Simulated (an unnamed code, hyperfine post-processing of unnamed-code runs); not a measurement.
# Hyperfine shifts in Na3FePCO7 (Bonshtedtite) from spin-polarised DFT, part 2 of 2

Wanted: contact shifts and dipolar anisotropies of 31P, 23Na and 13C in paramagnetic Na3FePCO7 (Bonshtedtite) at 320 K.

DFT, PBEsol+U, plane-wave PAW, default files, collinear spin, scalar-relativistic.

So far: The structure; All moments parallel.

## 3. Reversing single moments

Above the ordering point the moments are not free: their couplings set the Weiss constant, which scales every shift. Reversing one ion measures these couplings, and shows at once how much of each shift that ion sends.

Input file input.yaml:

```yaml
crystal:
  lattice:
    - [5.137, 0.0, 0.0]
    - [0.0, 6.644, 0.0]
    - [-0.086131215, 0.0, 8.9075835901]
  atoms:
    - { symbol: Fe, position: [0.2786480988, 0.75, 0.1481220738], spin: -3.4 }
    - { symbol: Fe, position: [0.7213519012, 0.25, 0.8518779262], spin: 3.4 }
    - { symbol: P, position: [0.7967521435, 0.75, 0.9123101643] }
    - { symbol: P, position: [0.2032478565, 0.25, 0.0876898357] }
    - { symbol: Na, position: [0.7323428888, 0.75, 0.5815218182] }
    - { symbol: Na, position: [0.2676571112, 0.25, 0.4184781818] }
    - { symbol: Na, position: [0.2493597183, 0.502442597, 0.7651290042] }
    - { symbol: Na, position: [0.7506402817, 0.002442597, 0.2348709958] }
    - { symbol: Na, position: [0.7506402817, 0.497557403, 0.2348709958] }
    - { symbol: Na, position: [0.2493597183, 0.997557403, 0.7651290042] }
    - { symbol: O, position: [0.7916207444, 0.25, 0.4149498206] }
    - { symbol: O, position: [0.2083792556, 0.75, 0.5850501794] }
    - { symbol: O, position: [0.7204469978, 0.5629209102, 0.8159482479] }
    - { symbol: O, position: [0.2795530022, 0.0629209102, 0.1840517521] }
    - { symbol: O, position: [0.2795530022, 0.4370790898, 0.1840517521] }
    - { symbol: O, position: [0.7204469978, 0.9370790898, 0.8159482479] }
    - { symbol: O, position: [0.6602637003, 0.75, 0.0651798688] }
    - { symbol: O, position: [0.3397362997, 0.25, 0.9348201312] }
    - { symbol: O, position: [0.4484176555, 0.75, 0.3765034945] }
    - { symbol: O, position: [0.5515823445, 0.25, 0.6234965055] }
    - { symbol: O, position: [0.0152858455, 0.75, 0.3581500009] }
    - { symbol: O, position: [0.9847141545, 0.25, 0.6418499991] }
    - { symbol: O, position: [0.0967268262, 0.75, 0.937535423] }
    - { symbol: O, position: [0.9032731738, 0.25, 0.062464577] }
    - { symbol: C, position: [0.2236028007, 0.75, 0.4411724439] }
    - { symbol: C, position: [0.7763971993, 0.25, 0.5588275561] }
magnetization:
  spin_polarized: true
kpoints:
  mp_grid: { grid: [5, 4, 3] }
scf:
  lower_state_search: "off"
  occupations: { method: fermi_dirac, width: 0.02 }
hamiltonian:
  xc: pbesol
  hubbard: [{ species: Fe, l: d, u_eff: 4 }]
output:
  efg:
    contact_densities: true
    quadrupole_moments_barn: { Na: 0.104, O: -0.02558 }
  forces: false
```

On the command line:

```bash
$ dft run input.yaml --threads 8 --pin off --max-ram 16384MiB --backend cpu --events-out ev --progress --plain --runs-dir out
```

Output:

```text
[a pick of lines, long numbers rounded; other set-up, energy and force rows are left out]
[...]
atom   1  Fe V_zz =   +19.055460   η = 0.2938   by run symmetry: allowed
[...]
atom   2  Fe V_zz =   +19.055605   η = 0.2938   by run symmetry: allowed
[...]
atom   3  P  V_zz =    -0.613432   η = 0.4445   by run symmetry: allowed
[...]
atom   4  P  V_zz =    -0.613456   η = 0.4446   by run symmetry: allowed
[...]
atom   5  Na V_zz =    +1.668478   η = 0.7058   by run symmetry: allowed   C_q = +4.1957 MHz
[...]
atom   6  Na V_zz =    +1.668479   η = 0.7058   by run symmetry: allowed   C_q = +4.1957 MHz
[...]
atom   7  Na V_zz =    -0.826638   η = 0.6140   by run symmetry: allowed   C_q = -2.0788 MHz
[...]
atom   8  Na V_zz =    -0.826636   η = 0.6140   by run symmetry: allowed   C_q = -2.0787 MHz
[...]
atom   9  Na V_zz =    -0.826636   η = 0.6140   by run symmetry: allowed   C_q = -2.0787 MHz
[...]
atom  16  O  V_zz =    +8.637283   η = 0.1899   by run symmetry: allowed   C_q = -5.3423 MHz
[...]
atom  17  O  V_zz =    +8.752452   η = 0.1138   by run symmetry: allowed   C_q = -5.4136 MHz
[...]
atom  18  O  V_zz =    +8.752428   η = 0.1138   by run symmetry: allowed   C_q = -5.4136 MHz
[...]
atom  19  O  V_zz =   +10.856251   η = 0.7435   by run symmetry: allowed   C_q = -6.7148 MHz
[...]
atom  20  O  V_zz =   +10.856183   η = 0.7435   by run symmetry: allowed   C_q = -6.7148 MHz
[...]
atom  21  O  V_zz =   +10.994340   η = 0.7428   by run symmetry: allowed   C_q = -6.8002 MHz
[...]
atom  22  O  V_zz =   +10.994342   η = 0.7428   by run symmetry: allowed   C_q = -6.8002 MHz
[...]
atom  23  O  V_zz =    +8.293757   η = 0.2797   by run symmetry: allowed   C_q = -5.1299 MHz
[...]
atom  24  O  V_zz =    +8.293735   η = 0.2797   by run symmetry: allowed   C_q = -5.1299 MHz
[...]
atom  25  C  V_zz =    +2.546905   η = 0.0614   by run symmetry: allowed
[...]
atom  26  C  V_zz =    +2.546900   η = 0.0614   by run symmetry: allowed
[...]
Occupation matrices written to <dir>
```

The job ended after 61 s (8 threads of Arm Neoverse V1, shared host; peak memory 2.7 GiB; 7.7 min of CPU time).

The parallel state has -27589.5009 eV at zero smearing. Each flip reverses one ion with all its periodic images. It gives an energy and, by half the change of the contact field, the share of that set of ions in each shift at 320 K (ppm; atoms of one site can get unlike shares):

| atom reversed | energy (eV) | change (meV) | P | Na(1) | Na(2) | C | O(1) | O(2) | O(3) |
| --- | --- | --- | --- | --- | --- | --- | --- | --- | --- |
| Fe1 | -27589.5037 | -2.8 | 694 / 6060 | 292 / 500 | -260 / 79 | -753 / 0.6 | 57 / 467 | 369 / 15000 | 59 / 12400 |

In mean-field theory Θ = ΔE (S + 1) / (6 S k_B): Θ = -8 K. Couplings between an ion and its own images are missing, and in this cell images lie no farther than 1.2 times the shortest distance between magnetic ions, so couplings that may matter are lost and this Θ is not relied on. Θ = 0 is used for the shifts.

## 4. The ladder of functionals

Spin transfer to the ligands hangs on how far the functional delocalises the open shell, so other levels show how much the fields depend on it.

Contact fields (T) with all moments parallel; times on 8 threads of Arm Neoverse V1, shared host.

| level | moment (μB) | time | P | Na(1) | Na(2) | C | O(1) | O(2) |
| --- | --- | --- | --- | --- | --- | --- | --- | --- |
| PBEsol +U Fe 4 eV | 8.00 | 45 s | 1.61 | 0.189 | -0.0432 | -0.179 | 0.125 | 3.67 |
| LDA +U Fe 4 eV | 8.00 | 34 s | 1.45 | 0.190 | -0.0456 | -0.214 | 0.123 | 3.60 |
| PBEsol +U Fe 5.3 eV | 8.00 | 38 s | 1.55 | 0.174 | -0.0366 | -0.155 | 0.111 | 3.36 |

## 5. From fields to shifts

The shift is δ = B · g μB (S + 1) / (3 k_B (T − Θ)) with g = 2; at 320 K and Θ = 0 K one tesla gives 4198 ppm. The anisotropy is a sum over point dipoles on the Fe ions, scaled alike; on atoms bound to Fe, spin in their own p shell adds an anisotropy that this leaves out.

| site | nucleus | δ_iso (ppm) | reduced anisotropy (ppm) | asymmetry |
| --- | --- | --- | --- | --- |
| P | 31P | 6750 | -777 | 0.72 |
| Na(1) | 23Na | 792 | 498 | 0.85 |
| Na(2) | 23Na | -181 | 645 | 0.46 |
| C | 13C | -752 | 1910 | 0.03 |
| O(1) | 17O | 525 | 653 | 0.21 |
| O(2) | 17O | 15400 | 3210 | 0.05 |
| O(3) | 17O | 12400 | 3530 | 0.21 |
| O(4) | 17O | 9570 | 2970 | 0.08 |
| O(5) | 17O | 7630 | 2410 | 0.21 |
| O(6) | 17O | 12900 | 2760 | 0.20 |

The reduced anisotropy is δ_zz − δ_iso, with zz the principal value farthest from δ_iso. The Weiss constant adds its own doubt: exchange couplings from semilocal functionals with a U can miss even their sign, and a Θ lower by 100 K would lower every shift by 24 %.

31P MAS at 7.05 T (121.6 MHz), 20 kHz, 320 K; contact and dipolar shift alone, no orbital or quadrupolar part; lines under 1.5 % of the strongest are left out. Lines of the NMR spectrum (strongest = 100):

| position (ppm) | label | intensity |
| --- | --- | --- |
| 5762.4 | P -6 | 2.5 |
| 5926.8 | P -5 | 9.5 |
| 6091.2 | P -4 | 26 |
| 6255.7 | P -3 | 55 |
| 6420.1 | P -2 | 57 |
| 6584.6 | P -1 | 58 |
| 6749.0 | P centre | 84 |
| 6913.5 | P +1 | 100 |
| 7077.9 | P +2 | 83 |
| 7242.3 | P +3 | 46 |
| 7406.8 | P +4 | 18 |
| 7571.2 | P +5 | 4.6 |

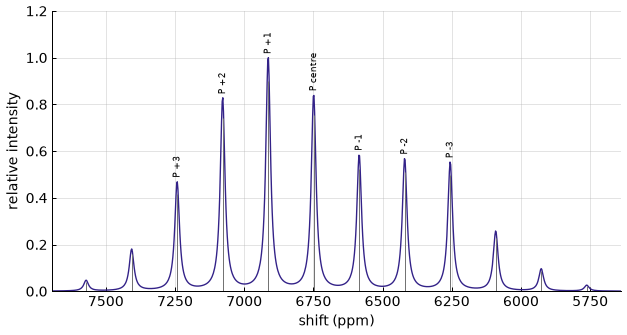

The NMR spectrum, broadened with Lorentzians of width 21 ppm; bars mark the lines.

23Na MAS at 7.05 T (79.4 MHz), 20 kHz, 320 K; contact and dipolar shift alone, no orbital or quadrupolar part; lines under 1.5 % of the strongest are left out. Lines of the NMR spectrum (strongest = 100):

| position (ppm) | label | intensity |
| --- | --- | --- |
| -936.5 | Na(2) -3 | 2.6 |
| -684.8 | Na(2) -2 | 14 |
| -433.0 | Na(2) -1 | 81 |
| -181.3 | Na(2) centre | 100 |
| 70.5 | Na(2) +1 | 44 |
| 288.6 | Na(1) -2 | 6.0 |
| 322.2 | Na(2) +2 | 26 |
| 540.4 | Na(1) -1 | 29 |
| 574.0 | Na(2) +3 | 5.5 |
| 792.1 | Na(1) centre | 67 |
| 1043.9 | Na(1) +1 | 25 |
| 1295.6 | Na(1) +2 | 7.4 |

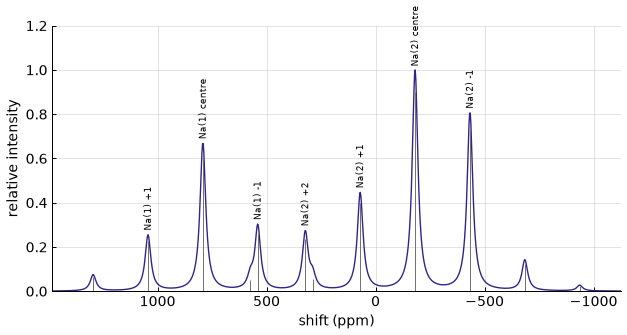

The NMR spectrum, broadened with Lorentzians of width 31 ppm; bars mark the lines.

## 6. A run that failed

One trial run was spoilt on purpose (a mesh with a zero or a mesh and a spacing).

input.yaml, as its differences from that of step 3:

```diff
@@ -6,4 +6,4 @@
   atoms:
-    - { symbol: Fe, position: [0.2786480988, 0.75, 0.1481220738], spin: -3.4 }
-    - { symbol: Fe, position: [0.7213519012, 0.25, 0.8518779262], spin: 3.4 }
+    - { symbol: Fe, position: [0.2786480988, 0.75, 0.1481220738], spin: 4.0 }
+    - { symbol: Fe, position: [0.7213519012, 0.25, 0.8518779262], spin: 4.0 }
     - { symbol: P, position: [0.7967521435, 0.75, 0.9123101643] }
@@ -35,3 +35,3 @@
 kpoints:
-  mp_grid: { grid: [5, 4, 3] }
+  mp_grid: { grid: [5, 4, 3], kspacing: 0.3 }
 scf:
@@ -39,2 +39,3 @@
   occupations: { method: fermi_dirac, width: 0.02 }
+  max_iter: 80
 hamiltonian:
@@ -46,2 +47,2 @@
     quadrupole_moments_barn: { Na: 0.104, O: -0.02558 }
-  forces: false
+  forces: true
```

Output:

```text
Error: invalid value for `kpoints.mp_grid.kspacing`: mutually exclusive with `grid` — set one or the other
```

It took 0.13 s on 8 threads; peak memory 0.096 GiB.

The program refused it. It gives no fields.

## 7. Outcome

| Property | Result |
| --- | --- |
| spin of Fe | 2.00 |
| Weiss constant, mean field (rough, not used) | -8 K |
| 31P contact shift at 320 K, Θ = 0 K | 6750 ppm |
| 23Na contact shift at 320 K, Θ = 0 K | 792, -181 ppm |
| 13C contact shift at 320 K, Θ = 0 K | -752 ppm |
| 17O contact shift at 320 K, Θ = 0 K | 525, 15400, 12400, 9570, 7630, 12900 ppm |

At 320 K the Fe moments shift 31P on P by 6750 ppm, 23Na on Na(1) by 792 ppm, 23Na on Na(2) by -181 ppm, 13C on C by -752 ppm, 17O on O(1) by 525 ppm and 17O on O(2) by 15400 ppm, scaled with a pure Curie law. No measured Weiss constant is at hand, and the one from single flips is too rough to scale with, so the shifts are given for a pure Curie law; each 30 K of Θ would move them by about 9 %. The calculated Θ of -8 K would multiply them by 0.97. Over the levels shown that keep the moment, the field at P runs from 1.45 T (LDA +U Fe 4 eV) to 1.61 T (PBEsol +U Fe 4 eV). The shift of Na(2) and C is negative: the spin density at the nucleus is opposite to the Fe moments, the mark of spin polarisation outweighing delocalisation. All this holds only well above the ordering temperature and the strongest exchange, neither of which is computed. The orbital (chemical) shift and the pseudocontact shift from g anisotropy are not included. The moment is taken as spin only; Fe in this state can carry an orbital part, which raises the real effective moment. For anions bound to the magnetic ion the point-dipole anisotropy lacks the spin in their own p orbitals, and their lines are broad and relax fast. On O(1) total and valence fields differ by over a quarter of the total (by up to 0.50 times the total); that core part hangs on the functional and on the program's treatment of the cores, and where it exceeds the total neither size nor sign of the shift is settled. The dipole sum is for a spherical crystallite; bulk susceptibility, which broadens real lines, and quadrupolar couplings are left out.

[Logs are printed without paths, hosts, clocks, repeated set-up lines and the standing remarks that a program may print on its own settings, such as how far it seeks lower states.]

[Hosts, paths, dates, database ids (printed as entryN), source tags and the programs' standing remarks are cut or masked in the printed files.]
